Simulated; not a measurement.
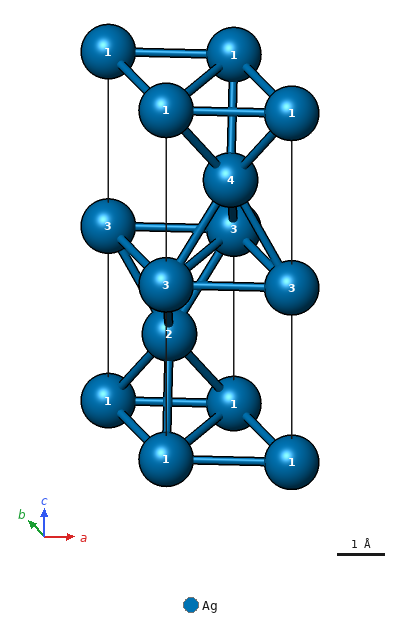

**Figure 1.** The starting structure (ball-and-stick view of the cell of the calculation, seen at an oblique angle; atoms are numbered from 1 in the order of the input). Near neighbours in the crystal (not all of them lie inside the picture): Ag has 12 Ag at 2.69 Å.

# Ag: geometry relaxation (part 1 of 2)

- system: Ag (P6₃/mmc, 4 atoms in the cell)
- method: DFT PBEsol, scalar-relativistic, plane waves, PAW, no spin polarisation

The structure was made by swapping elements on the sites of another compound; it need not be a known phase. It belongs to a series of runs on one base structure; here: Cu -> Ag on all its sites, cell and atoms relaxed. Figures and captions count atoms from 1; the log counts them from 0 in places.

**The input**
```yaml
crystal:
  lattice:
    - [2.6853766971, 0.0, 0.0]
    - [-1.3426883486, 2.3256044384, 0.0]
    - [0.0, 0.0, 8.7764009334]
  atoms:
    - { symbol: Ag, position: [0.0, 0.0, 0.0] }
    - { symbol: Ag, position: [0.3333333333, 0.6666666667, 0.25] }
    - { symbol: Ag, position: [0.0, 0.0, 0.5] }
    - { symbol: Ag, position: [0.6666666667, 0.3333333333, 0.75] }
basis:
  ecutwfc: 420
kpoints:
  mp_grid: { grid: [12, 12, 2] }
hamiltonian:
  xc: pbesol
scf:
  occupations: { method: gaussian, width: 0.1 }
output:
  forces: true
  stress: true
  eigenvalues: true
relax:
  adjacent_minimum: "off"
  f_tol: 0.05
  max_steps: 60
  cell: { stress_tol: 0.5 }
```

Hardware: 1 thread of AMD EPYC (Zen 5), 128 GiB of memory available, shared host.

Launched with:
```bash
dft run input.yaml --threads 1 --pin off --max-ram 2560MiB --backend cpu --events-out ev --progress --plain --runs-dir out
```

**What the program printed**
```
Engine: dft, x86_64-unknown-linux-gnu
Pseudopotentials: kind: paw
Pseudopotential: Ag, paw, valence charge 19, recommended cutoff 420 eV (normal), Ag.paw
Functional definition: PBEsol
  exchange = pbesol_x
  correlation = pbesol_c
Crystal: 4 atoms, lattice volume = 54.810 Å³
Basis set: ecut = 420 eV, 1091 PW (Γ), exchange–correlation on 36×36×120 points (8 copies of the dense FFT grid, shifted against one another)
Bands: 46, of which v1, the nominal top of the filled ones, is band 38 counted from 1 (37 counted from 0)
Symmetry: 24 space group operations
Space group: P63/mmc (ITA 194), of the structure as read, at distance tolerance 3.8e-5 Å
k-points: 38 of 288
Non-local potential: Ag, projectors of the file, l = 0: 3, l = 1: 2, l = 2: 2, l = 3: 1
PAW form: soft (Blöchl's): semilocal exchange-correlation on the pseudo side does not see the compensation charge
PAW frozen core: Ag, regenerated for the run's functional, and the local potential with it (the file was generated under x = pbe(κ = 0.804, μ = 0.2195149727645171), c = pbe(β = 0.06672455060314922))
PAW one-centre angular grid: Ag, 590 points (default); XC on 64 Gauss nodes
Initial density: superposition of atomic densities (neutral atoms: chi_scale 0, normalization atom), corrected by the library's trained network
Initial wavefunctions: pseudopotential atomic-orbital guess
Functional: x = pbesol(κ = 0.804, μ = 0.12345679012345678), c = pbesol(β = 0.046)
SCF iter   1: F=—  HF=-30087.764095 eV  |F-HF|=—  |Δ(HF+E_count)|=         —  Δρ=1.21e-2  dr2=6.91e-2  ethr=1.77e-3  ⟨swp⟩=5.6  Hψ=5640  notcnv=0  defer=46
preconditioner: auto → Kerker (q_TF=auto, 2.881 Å⁻¹)  [metal: Δε(μ)=0.028 eV  Ē_g=13.246 eV  σ=0.100 eV  W_gap=0.16  n_scr=26 (ndim 8)  ℏωp=33.3 eV  f_vac=0.000  D(μ)=3.22/eV (n_scr^D=38)]
SCF iter   2: F=—  HF=-30087.744599 eV  |F-HF|=—  |Δ(HF+E_count)|=   1.95e-2  Δρ=3.69e-3  dr2=6.44e-3  ethr=9.09e-5  ⟨swp⟩=2.6  Hψ=3137  notcnv=0  defer=58
SCF iter   3: F=—  HF=-30087.742674 eV  |F-HF|=—  |Δ(HF+E_count)|=   1.92e-3  Δρ=1.24e-3  dr2=4.25e-4  ethr=8.47e-6  ⟨swp⟩=2.0  Hψ=2281  notcnv=0  defer=58
SCF iter   4: F=—  HF=-30087.742639 eV  |F-HF|=—  |Δ(HF+E_count)|=   3.50e-5  Δρ=1.67e-4  dr2=1.47e-5  ethr=5.59e-7  ⟨swp⟩=2.3  Hψ=2885  notcnv=0  defer=58
SCF iter   5: F=—  HF=-30087.742605 eV  |F-HF|=—  |Δ(HF+E_count)|=   3.36e-5  Δρ=5.43e-5  dr2=3.80e-6  ethr=1.94e-8  ⟨swp⟩=2.3  Hψ=2737  notcnv=0  defer=58
SCF iter   6: F=—  HF=-30087.742604 eV  |F-HF|=—  |Δ(HF+E_count)|=   8.11e-7  Δρ=2.72e-5  dr2=5.70e-7  ethr=5.00e-9  ⟨swp⟩=2.3  Hψ=2266  notcnv=0  defer=58
SCF iter   7: F=-30087.742604 eV  HF=-30087.742604 eV  |F-HF|=1.61e-8  |Δ(HF+E_count)|=   2.08e-7  Δρ=5.99e-6  dr2=2.65e-8  ethr=1.32e-10  ⟨swp⟩=8.6  Hψ=7335  notcnv=0
SCF 1 converged in 7 iterations: F = -30087.742604 eV  dr2 = 2.65e-8
  greatest PAW one-centre occupation: 1.001 electrons in one spin orbital (limit 2), on the Ag atom at site 3 (counted from 0), in its partial waves of l = 0
relax step   1: F+E_penalty+E_count = -30087.74260426 eV  Δ(F+E_penalty+E_count) = +0.000e0 eV  max|allowed force component| = 8.095e-18 eV/Å  Δτ_max = 0.0000 Å  P = +40.318 GPa  Ω = 54.810 Å³  (7 SCF iters, dr2 threshold 1.00e-7 eV, accepted)
Crystal: 4 atoms, lattice volume = 63.179 Å³
Basis set: ecut = 420 eV, 1243 PW (Γ), exchange–correlation on 36×36×120 points (8 copies of the dense FFT grid, shifted against one another)
Initial density: handed on by an earlier stage of this run
Initial wavefunctions: those handed on with the density
iter 1 solved again at ethr=1.91e-4 eV; its pass at ethr=3.10e-3 eV (dr2=1.45e-1 eV) is discarded
SCF iter   1: F=—  HF=-30088.919803 eV  |F-HF|=—  |Δ(HF+E_count)|=         —  Δρ=1.47e-2  dr2=1.50e-1  ethr=1.91e-4  ⟨swp⟩=1.6  Hψ=7488  notcnv=0
preconditioner: auto → Kerker (q_TF=auto, 2.814 Å⁻¹)  [metal: Δε(μ)=0.062 eV  Ē_g=12.055 eV  σ=0.100 eV  W_gap=0.31  n_scr=26 (ndim 8)  ℏωp=31.0 eV  f_vac=0.000  D(μ)=2.43/eV (n_scr^D=12)]
SCF iter   2: F=—  HF=-30088.882585 eV  |F-HF|=—  |Δ(HF+E_count)|=   3.72e-2  Δρ=6.83e-3  dr2=2.58e-2  ethr=1.91e-4  ⟨swp⟩=2.4  Hψ=2515  notcnv=0
SCF iter   3: F=—  HF=-30088.876360 eV  |F-HF|=—  |Δ(HF+E_count)|=   6.23e-3  Δρ=2.54e-3  dr2=2.62e-3  ethr=3.39e-5  ⟨swp⟩=2.0  Hψ=2269  notcnv=0
SCF iter   4: F=—  HF=-30088.876215 eV  |F-HF|=—  |Δ(HF+E_count)|=   1.45e-4  Δρ=3.96e-4  dr2=5.84e-5  ethr=3.45e-6  ⟨swp⟩=2.2  Hψ=2993  notcnv=0
SCF iter   5: F=—  HF=-30088.876128 eV  |F-HF|=—  |Δ(HF+E_count)|=   8.69e-5  Δρ=9.82e-5  dr2=5.74e-6  ethr=7.68e-8  ⟨swp⟩=2.7  Hψ=3216  notcnv=0
SCF iter   6: F=-30088.876127 eV  HF=-30088.876127 eV  |F-HF|=1.42e-7  |Δ(HF+E_count)|=   5.84e-7  Δρ=2.22e-5  dr2=3.01e-7  ethr=5.26e-10  ⟨swp⟩=3.4  Hψ=6339  notcnv=0
SCF 2 converged in 6 iterations: F = -30088.876127 eV  dr2 = 3.01e-7
  greatest PAW one-centre occupation: 1.001 electrons in one spin orbital (limit 2), on the Ag atom at site 2 (counted from 0), in its partial waves of l = 0
relax step   2: F+E_penalty+E_count = -30088.87612706 eV  Δ(F+E_penalty+E_count) = -1.134e0 eV  max|allowed force component| = 2.718e-17 eV/Å  Δτ_max = 0.0000 Å  P = +7.669 GPa  Ω = 63.179 Å³  energy of the carried Pulay correction = -3.414e-3 eV  (6 SCF iters, dr2 threshold 4.00e-7 eV, accepted)
Crystal: 4 atoms, lattice volume = 65.528 Å³
Basis set: ecut = 420 eV, 1279 PW (Γ), exchange–correlation on 36×36×120 points (8 copies of the dense FFT grid, shifted against one another)
iter 1 solved again at ethr=1.43e-5 eV; its pass at ethr=3.10e-3 eV (dr2=1.08e-2 eV) is discarded
SCF iter   1: F=—  HF=-30088.950934 eV  |F-HF|=—  |Δ(HF+E_count)|=         —  Δρ=3.91e-3  dr2=1.10e-2  ethr=1.43e-5  ⟨swp⟩=1.7  Hψ=7763  notcnv=0
preconditioner: auto → Kerker (q_TF=auto, 2.797 Å⁻¹)  [metal: Δε(μ)=0.064 eV  Ē_g=11.654 eV  σ=0.100 eV  W_gap=0.33  n_scr=26 (ndim 8)  ℏωp=30.4 eV  f_vac=0.000  D(μ)=2.42/eV (n_scr^D=12)]
SCF iter   2: F=—  HF=-30088.948159 eV  |F-HF|=—  |Δ(HF+E_count)|=   2.77e-3  Δρ=1.68e-3  dr2=1.68e-3  ethr=1.43e-5  ⟨swp⟩=2.5  Hψ=2546  notcnv=0
SCF iter   3: F=—  HF=-30088.947725 eV  |F-HF|=—  |Δ(HF+E_count)|=   4.35e-4  Δρ=6.57e-4  dr2=1.87e-4  ethr=2.21e-6  ⟨swp⟩=1.9  Hψ=2220  notcnv=0
SCF iter   4: F=—  HF=-30088.947624 eV  |F-HF|=—  |Δ(HF+E_count)|=   1.01e-4  Δρ=1.07e-4  dr2=4.48e-6  ethr=2.47e-7  ⟨swp⟩=2.3  Hψ=2945  notcnv=0
SCF iter   5: F=—  HF=-30088.947624 eV  |F-HF|=—  |Δ(HF+E_count)|=   4.35e-7  Δρ=2.62e-5  dr2=4.73e-7  ethr=5.26e-10  ⟨swp⟩=5.5  Hψ=6868  notcnv=0
SCF iter   6: F=-30088.947624 eV  HF=-30088.947624 eV  |F-HF|=1.35e-8  |Δ(HF+E_count)|=   5.69e-8  Δρ=6.39e-6  dr2=2.65e-8  ethr=5.26e-10  ⟨swp⟩=3.0  Hψ=4798  notcnv=0
SCF 3 converged in 6 iterations: F = -30088.947624 eV  dr2 = 2.65e-8
relax step   3: F+E_penalty+E_count = -30088.94762428 eV  Δ(F+E_penalty+E_count) = -7.150e-2 eV  max|allowed force component| = 1.503e-17 eV/Å  Δτ_max = 0.0000 Å  P = +2.325 GPa  Ω = 65.528 Å³  energy of the carried Pulay correction = -4.287e-3 eV  (6 SCF iters, dr2 threshold 4.00e-7 eV, accepted)
Crystal: 4 atoms, lattice volume = 66.610 Å³
Basis set: ecut = 420 eV, 1315 PW (Γ), exchange–correlation on 36×36×120 points (8 copies of the dense FFT grid, shifted against one another)
iter 1 solved again at ethr=2.78e-6 eV; its pass at ethr=3.10e-3 eV (dr2=2.11e-3 eV) is discarded
SCF iter   1: F=—  HF=-30088.956805 eV  |F-HF|=—  |Δ(HF+E_count)|=         —  Δρ=1.77e-3  dr2=2.30e-3  ethr=2.78e-6  ⟨swp⟩=2.0  Hψ=7500  notcnv=0
preconditioner: auto → Kerker (q_TF=auto, 2.789 Å⁻¹)  [metal: Δε(μ)=0.066 eV  Ē_g=11.497 eV  σ=0.100 eV  W_gap=0.35  n_scr=26 (ndim 8)  ℏωp=30.2 eV  f_vac=0.000  D(μ)=2.38/eV (n_scr^D=12)]
SCF iter   2: F=—  HF=-30088.956228 eV  |F-HF|=—  |Δ(HF+E_count)|=   5.77e-4  Δρ=7.49e-4  dr2=3.39e-4  ethr=2.78e-6  ⟨swp⟩=2.5  Hψ=2503  notcnv=0
SCF iter   3: F=—  HF=-30088.956045 eV  |F-HF|=—  |Δ(HF+E_count)|=   1.83e-4  Δρ=2.95e-4  dr2=3.90e-5  ethr=4.46e-7  ⟨swp⟩=1.6  Hψ=1973  notcnv=0
SCF iter   4: F=—  HF=-30088.956041 eV  |F-HF|=—  |Δ(HF+E_count)|=   3.89e-6  Δρ=5.25e-5  dr2=1.02e-6  ethr=5.14e-8  ⟨swp⟩=2.5  Hψ=2897  notcnv=0
SCF iter   5: F=-30088.956041 eV  HF=-30088.956041 eV  |F-HF|=5.05e-8  |Δ(HF+E_count)|=   1.05e-7  Δρ=1.28e-5  dr2=1.03e-7  ethr=5.26e-10  ⟨swp⟩=4.0  Hψ=5145  notcnv=0
SCF 4 converged in 5 iterations: F = -30088.956041 eV  dr2 = 1.03e-7
relax step   4: F+E_penalty+E_count = -30088.95604108 eV  Δ(F+E_penalty+E_count) = -8.417e-3 eV  max|allowed force component| = 3.585e-17 eV/Å  Δτ_max = 0.0000 Å  P = +0.227 GPa  Ω = 66.610 Å³  energy of the carried Pulay correction = -4.678e-3 eV  (5 SCF iters, dr2 threshold 4.00e-7 eV, accepted)
Basis set: ecut = 420 eV, 1315 PW (Γ), exchange–correlation on 40×40×128 points (8 copies of the dense FFT grid, shifted against one another)
Initial wavefunctions: pseudopotential atomic-orbital guess (no wavefunctions were taken with the density)
iter 1 solved again at ethr=2.04e-8 eV; its pass at ethr=3.10e-3 eV (dr2=1.55e-5 eV) is discarded
SCF iter   1: F=—  HF=-30088.959707 eV  |F-HF|=—  |Δ(HF+E_count)|=         —  Δρ=7.87e-4  dr2=1.39e-5  ethr=2.04e-8  ⟨swp⟩=3.0  Hψ=10156  notcnv=0
preconditioner: auto → Kerker (q_TF=auto, 2.789 Å⁻¹)  [metal: Δε(μ)=0.061 eV  Ē_g=11.483 eV  σ=0.100 eV  W_gap=0.33  n_scr=26 (ndim 8)  ℏωp=30.2 eV  f_vac=0.000  D(μ)=2.42/eV (n_scr^D=12)]
SCF iter   2: F=—  HF=-30088.959969 eV  |F-HF|=—  |Δ(HF+E_count)|=   2.62e-4  Δρ=4.04e-4  dr2=3.83e-6  ethr=1.82e-8  ⟨swp⟩=1.0  Hψ=1748  notcnv=0
SCF iter   3: F=—  HF=-30088.960054 eV  |F-HF|=—  |Δ(HF+E_count)|=   8.49e-5  Δρ=2.41e-5  dr2=4.97e-8  ethr=5.04e-9  ⟨swp⟩=2.2  Hψ=2903  notcnv=0
SCF iter   4: F=—  HF=-30088.960054 eV  |F-HF|=—  |Δ(HF+E_count)|=   2.02e-7  Δρ=4.07e-6  dr2=5.35e-9  ethr=5.26e-12  ⟨swp⟩=5.4  Hψ=6400  notcnv=0
SCF iter   5: F=-30088.960054 eV  HF=-30088.960054 eV  |F-HF|=7.28e-12  |Δ(HF+E_count)|=   2.29e-9  Δρ=7.03e-7  dr2=2.23e-10  ethr=5.26e-12  ⟨swp⟩=3.0  Hψ=4798  notcnv=0
SCF 5 converged in 5 iterations: F = -30088.960054 eV  dr2 = 2.23e-10
relax step   5: F+E_penalty+E_count = -30088.96005441 eV  Δ(F+E_penalty+E_count) = -4.013e-3 eV  max|allowed force component| = 3.209e-17 eV/Å  Δτ_max = 0.0000 Å  P = +0.343 GPa  Ω = 66.610 Å³  stress off target by 4.56e-1 GPa  SCF on the basis re-selected at this cell (its energy is not comparable with the rows above)  (5 SCF iters)
```

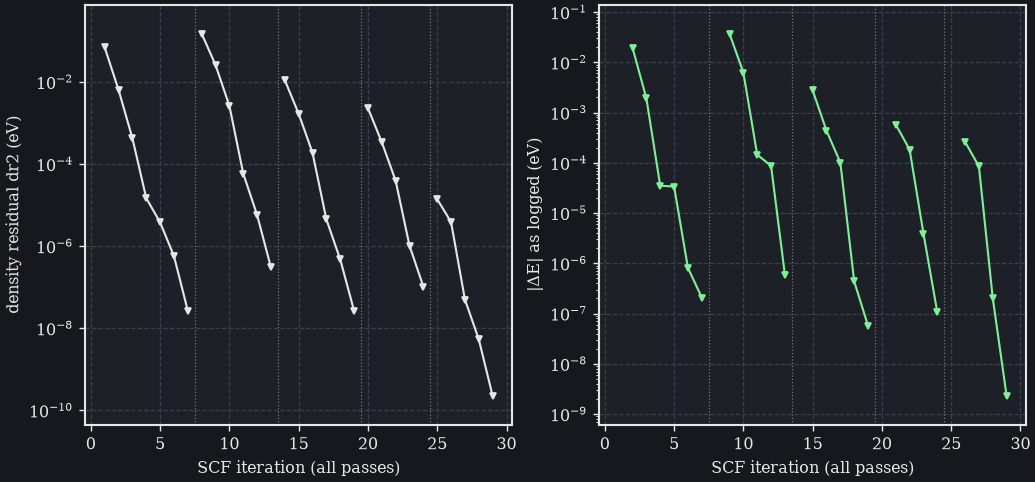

**Figure 2.** Convergence of the self-consistent field: density residual dr2 and size of the energy change against the SCF iteration. The dotted lines part the SCF passes of the relaxation: geometry steps, rejected trials and re-solves on a re-selected basis. The 5 passes take 5 to 7 iterations each, 29 in all.

Run time: the PBEsol cell relaxation behind this (4 atoms in its input) took 8.5 s on one thread of AMD EPYC 9R45 (Zen 5). The machine was shared, and the program was a development build.
